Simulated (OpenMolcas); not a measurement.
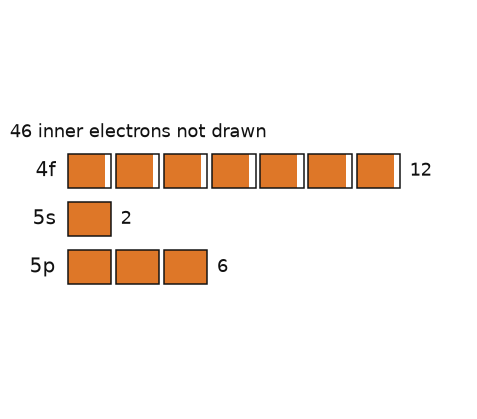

Figure 1. The outer shells of the leading configuration of the lowest level: a box for each of the 2l + 1 orbitals, shaded by the share of the shell that is filled, with the electron count at the right.

Multiconfigurational calculation: Tm³⁺ (part 1 of 2)

- system: Tm³⁺, among 6 point charges of −2 e at 2.43 Å, octahedron (Oh), whose field is part of the energies.
- method: state-averaged CASSCF, active space 12 electrons in the shell 4f, basis ANO-RCC-VDZP, DKH2 scalar Hamiltonian, spin-orbit coupling by RASSI with atomic mean-field integrals (OpenMolcas)

## Input file
```
&GATEWAY
Coord
1

Tm 0.0 0.0 0.0
Basis=ANO-RCC-VDZP
Group=XYZ
NoMove
AngMom=0.0 0.0 0.0
AMFI
XField
3 Angstrom 0
2.430000 0.000000 0.000000 -2.000000
0.000000 2.430000 0.000000 -2.000000
0.000000 0.000000 2.430000 -2.000000
&SEWARD
&RASSCF
FileOrb=start.orb
Symmetry=1
Spin=3
nActEl=12 0 0
Inactive=15 12
Ras2=0 7
CIRoot=21 21 1
SDav=21
CIMx=300
Iter=120 100
PrWF=0.3
OrbListing=Nothing
MaxOrb=0
>>> COPY $Project.JobIph JOB001
&RASSCF
FileOrb=start.orb
Symmetry=1
Spin=1
nActEl=12 0 0
Inactive=15 12
Ras2=0 7
CIRoot=28 28 1
SDav=28
CIMx=300
Iter=120 100
PrWF=0.3
OrbListing=Nothing
MaxOrb=0
CIOnly
>>> COPY $Project.JobIph JOB002
&RASSI
NrOfJobIphs=2 21 27
1 2 3 4 5 6 7 8 9 10 11 12 13 14 15 16 17 18 19 20 21
1 2 3 4 5 6 7 8 9 10 11 12 13 14 15 16 17 18 19 20 21 22 23 24 25 26 27
IphNames
JOB001
JOB002
EJob
SpinOrbit
DIPRint=1.0
SOCoupling=1000.0
Subsets=2
Property=9
'ANGMOM' 1 'ANGMOM' 2 'ANGMOM' 3 'MLTPL  1' 1 'MLTPL  1' 2 'MLTPL  1' 3
'AMFI' 1 'AMFI' 2 'AMFI' 3
SOProperty=3
'ANGMOM' 1 'ANGMOM' 2 'ANGMOM' 3
```

The file start.orb holds starting orbitals from an earlier step. A driver script formed the levels outside the program, from RASSI's spin-orbit matrix and the active-space energies, averaged over the components of each term or state.

## The program's output (extracts)
```
--- SEWARD ---
Basis set label: TM.ANO-RCC...7S6P4D2F1G.

      Electronic valence basis set:
      ------------------
      Associated Effective Charge  69.000000 au
      Associated Actual Charge     69.000000 au
      Nuclear Model: Point charge

      Shell  nPrim  nBasis  Cartesian Spherical Contaminant
         s      25       7        X
         p      22       6        X
         d      15       4                 X
         f      11       2                 X
         g       4       1                 X
                  Relativistic Douglas-Kroll-Hess integrals:
                    - DKH order of Hamiltonian: 2
                    - DKH order of Properties : 0
                  Atomic mean-field integrals
--- RASSCF ---
Wave function specifications:
      -----------------------------

      Number of closed shell electrons          54
      Number of electrons in active shells      12
      Max number of holes in RAS1 space          0
      Max nr of electrons in RAS3 space          0
      Number of inactive orbitals               27
      Number of active orbitals                  7
      Number of secondary orbitals              34
      Spin quantum number                      1.0
      State symmetry                             1
Orbital specifications:
      -----------------------

      Symmetry species                           1   2
                                                ag  au
      Frozen orbitals                            0   0
      Inactive orbitals                         15  12
      Active orbitals                            0   7
      RAS1 orbitals                              0   0
      RAS2 orbitals                              0   7
      RAS3 orbitals                              0   0
      Secondary orbitals                        21  13
      Deleted orbitals                           0   0
      Number of basis functions                 36  32
      Number of CSFs                            21
      Number of root(s) required                21
      Iter CI   SX   CI       RASSCF       Energy    max ROT     max BLB   max BLB  Level Ln srch  Step   QN
          iter iter root      energy       change     param      element    value   shift minimum  type update
 Nr of preliminary CI iterations:   1
      Total energies have been shifted. Add               -13000.00 au
        1   1    8    0  -561.01031137    0.00E+00  -6.49E-02   16  29 2  4.32E-01*  0.02   0.00    SX    NO
        2   1    9    0  -561.03626305   -2.60E-02*  7.37E-02   14  27 2 -4.40E-01*  0.00   0.00    SX    NO
        3   1    8    0  -561.00117959    3.51E-02*  7.58E-02   16  29 2  5.07E-01*  0.02   0.00    SX    NO
        4   1    9    0  -561.00470936   -3.53E-03* -7.94E-02   14  27 2 -4.79E-01*  0.00   0.00    SX    NO
        5   1    8    0  -560.96999327    3.47E-02*  2.47E-02   14  27 2  5.52E-01*  0.04   0.48    LS   YES
        6   1    8    0  -561.14463013   -1.75E-01*  2.99E-02   14  27 2  2.18E-01*  0.00   1.67    SX   YES
        7   1    8    0  -561.15660372   -1.20E-02*  2.52E-02   14  27 2 -1.69E-01*  0.00   0.55    SX   YES
        8   1    8    0  -561.16048194   -3.88E-03* -2.28E-02   14  27 2  1.56E-01*  0.00   0.53    SX   YES
        9   1    8    0  -561.16351740   -3.04E-03*  2.12E-02   14  27 2 -1.39E-01*  0.00   0.52    SX   YES
       10   1    8    0  -561.16464377   -1.13E-03* -2.02E-02   14  27 2  1.35E-01*  0.00   0.51    SX   YES
       11   1    8    0  -561.16600690   -1.36E-03*  1.95E-02   14  27 2 -1.26E-01*  0.00   0.51    SX   YES
       12   1    8    0  -561.16639270   -3.86E-04*  1.90E-02   14  27 2  1.26E-01*  0.00   0.51    SX   YES
       13   1    8    0  -561.16717387   -7.81E-04*  1.86E-02   14  27 2 -1.20E-01*  0.00   0.51    SX   YES
       14   1    8    0  -561.16726778   -9.39E-05* -1.83E-02   14  27 2  1.21E-01*  0.00   0.50    SX   YES
       15   1    8    0  -561.16778893   -5.21E-04*  1.81E-02   14  27 2 -1.16E-01*  0.00   0.51    SX   YES
       16   1    8    0  -561.16774463    4.43E-05* -1.30E-02   14  27 2  1.18E-01*  0.00   0.50    SX   YES
       17   1    8    0  -561.17563207   -7.89E-03* -3.91E-03   14  27 2 -5.03E-02*  0.00   0.70    QN   YES
       18   1    6    0  -561.17744477   -1.81E-03* -6.19E-05   11  24 2  1.68E-04*  0.00   1.00    QN   YES
       19   1    5    0  -561.17744483   -5.68E-08*  6.47E-06   12  25 2  2.42E-05   0.00   1.13    QN   YES
       20   1    4    0  -561.17744483   -9.75E-10   5.50E-07   16  25 2  1.96E-06   0.00   1.03    QN   YES
      Convergence after 20 iterations
       21   1    4    0  -561.17744483    5.46E-12   5.50E-07   16  25 2  3.45E-07   0.00   1.03    QN   YES
      Natural orbitals and occupation numbers for root  1
      sym 2:   1.955555   1.955555   2.000000   1.336385   1.336385   1.708060   1.708060
      Natural orbitals and occupation numbers for root  2
      sym 2:   1.955472   1.708306   1.336223   2.000000   1.336223   1.955472   1.708306
      Natural orbitals and occupation numbers for root  3
      sym 2:   1.708163   2.000000   1.336315   1.336315   1.955522   1.708163   1.955522
::    RASSCF root number  1 Total energy: -13561.21450411
::    RASSCF root number  2 Total energy: -13561.21450411
::    RASSCF root number  3 Total energy: -13561.21450411
::    RASSCF root number  4 Total energy: -13561.21421785
::    RASSCF root number  5 Total energy: -13561.21421785
::    RASSCF root number  6 Total energy: -13561.21333166
::    RASSCF root number  7 Total energy: -13561.21333166
::    RASSCF root number  8 Total energy: -13561.21333166
::    RASSCF root number  9 Total energy: -13561.21274879
::    RASSCF root number 10 Total energy: -13561.21274879
::    RASSCF root number 11 Total energy: -13561.21274879
::    RASSCF root number 12 Total energy: -13561.17787270
::    RASSCF root number 13 Total energy: -13561.17753977
::    RASSCF root number 14 Total energy: -13561.17753977
::    RASSCF root number 15 Total energy: -13561.17753977
::    RASSCF root number 16 Total energy: -13561.17714802
::    RASSCF root number 17 Total energy: -13561.17714802
::    RASSCF root number 18 Total energy: -13561.17714802
::    RASSCF root number 19 Total energy: -13561.04473866
::    RASSCF root number 20 Total energy: -13561.04473866
::    RASSCF root number 21 Total energy: -13561.04473866
--- RASSCF ---
Wave function specifications:
      -----------------------------

      Number of closed shell electrons          54
      Number of electrons in active shells      12
      Max number of holes in RAS1 space          0
      Max nr of electrons in RAS3 space          0
      Number of inactive orbitals               27
      Number of active orbitals                  7
      Number of secondary orbitals              34
      Spin quantum number                      0.0
      State symmetry                             1
Orbital specifications:
      -----------------------

      Symmetry species                           1   2
                                                ag  au
      Frozen orbitals                            0   0
      Inactive orbitals                         15  12
      Active orbitals                            0   7
      RAS1 orbitals                              0   0
      RAS2 orbitals                              0   7
      RAS3 orbitals                              0   0
      Secondary orbitals                        21  13
      Deleted orbitals                           0   0
      Number of basis functions                 36  32
      Number of CSFs                            28
      Number of root(s) required                28
      Iter CI   SX   CI       RASSCF       Energy    max ROT     max BLB   max BLB  Level Ln srch  Step   QN
          iter iter root      energy       change     param      element    value   shift minimum  type update
 Nr of preliminary CI iterations:   1
        1   1    0    0-13561.09245367    0.00E+00   0.00E+00   18  31 2 -7.92E-03*  0.00   0.00    SX    NO
      Natural orbitals and occupation numbers for root  1
      sym 2:   1.849753   1.968710   1.185721   1.193645   1.965432   1.836748   1.999991
      Natural orbitals and occupation numbers for root  2
      sym 2:   1.999995   1.186763   1.965859   1.192422   1.968205   1.838731   1.848025
      Natural orbitals and occupation numbers for root  3
      sym 2:   1.850099   1.962227   1.186652   1.963064   1.185028   2.000000   1.852931
::    RASSCF root number  1 Total energy: -13561.17394852
::    RASSCF root number  2 Total energy: -13561.17394852
::    RASSCF root number  3 Total energy: -13561.17394852
::    RASSCF root number  4 Total energy: -13561.17219181
::    RASSCF root number  5 Total energy: -13561.17219181
::    RASSCF root number  6 Total energy: -13561.17179076
::    RASSCF root number  7 Total energy: -13561.17179076
::    RASSCF root number  8 Total energy: -13561.17179076
::    RASSCF root number  9 Total energy: -13561.17123341
::    RASSCF root number 10 Total energy: -13561.08701982
::    RASSCF root number 11 Total energy: -13561.08701982
::    RASSCF root number 12 Total energy: -13561.08554425
::    RASSCF root number 13 Total energy: -13561.08554425
::    RASSCF root number 14 Total energy: -13561.08554425
::    RASSCF root number 15 Total energy: -13561.06003692
::    RASSCF root number 16 Total energy: -13561.06003692
::    RASSCF root number 17 Total energy: -13561.05993278
::    RASSCF root number 18 Total energy: -13561.05993278
::    RASSCF root number 19 Total energy: -13561.05993278
::    RASSCF root number 20 Total energy: -13561.05959792
::    RASSCF root number 21 Total energy: -13561.05853787
::    RASSCF root number 22 Total energy: -13561.05853787
::    RASSCF root number 23 Total energy: -13561.05853787
::    RASSCF root number 24 Total energy: -13561.05822749
::    RASSCF root number 25 Total energy: -13561.05822749
::    RASSCF root number 26 Total energy: -13561.05822749
::    RASSCF root number 27 Total energy: -13561.05795647
::    RASSCF root number 28 Total energy: -13560.83747286
```

(Continued in part 2.) Outcome of the run: converged.

Cost: the OpenMolcas run behind this took 16 s of wall time on one thread (processor not recorded).
